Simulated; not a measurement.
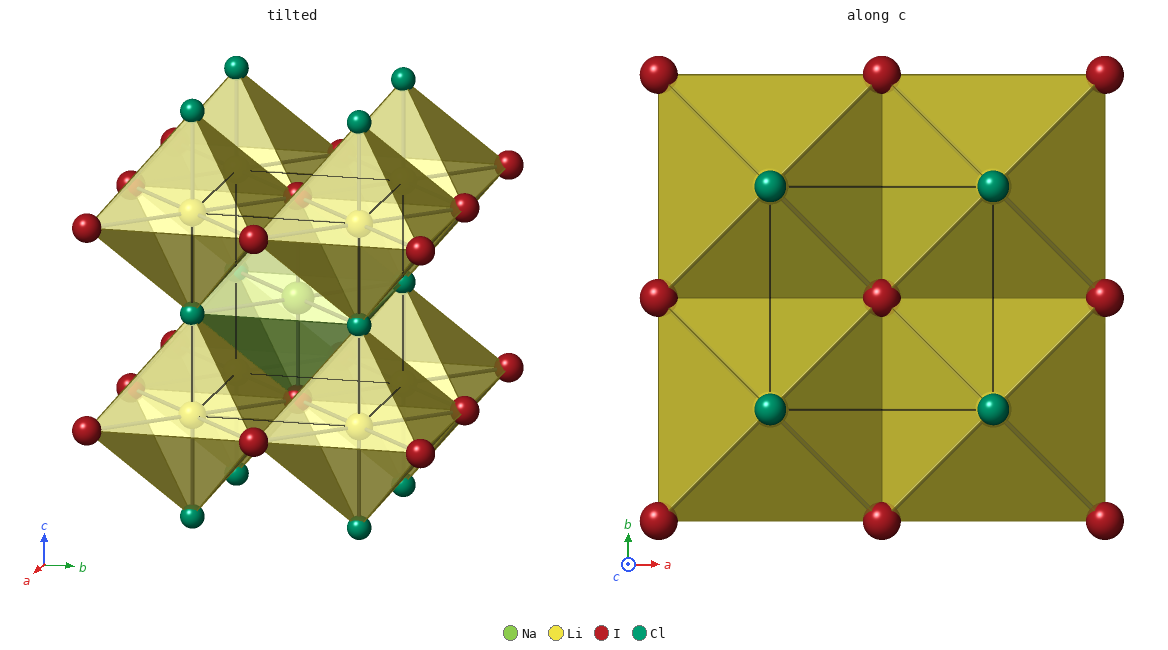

View slightly off an axis and along the c axis, drawn as a polyhedral model. The lines enclose the conventional unit cell; boundary atoms appear with their images. Some atoms of the next cells are drawn as well.

NaLiICl, space group P4/mmm (No. 123), a = 4.41 Å, b = 4.41 Å, c = 5.36 Å, α = 90.00°, β = 90.00°, γ = 90.00°.

Computational set-up: DFT LDA, scalar-relativistic, plane waves, PAW, 420 eV cutoff, a 6×6×4 sampling of the Brillouin zone, Gaussian smearing of 0.05 eV, no spin polarisation.

> What is the electronic character?

An insulator at this level, with a gap of 4.06 eV on the k-mesh (the true edges may lie between mesh points, so the gap can be somewhat smaller).

> Give the pressure and its sign.

The computed pressure is -0.7 GPa (stretched: it would shrink). The stress isn't hydrostatic: its largest component is 4.5 GPa.

The initial geometry was a structure listed in the Materials Project. The cell was then strained or its atoms displaced on purpose. The program was used for an electronic-structure calculation on it.

Timing: the LDA single point behind this (4 atoms in its input) took 3.6 s of wall time on one thread (processor not recorded). The program was a development build.
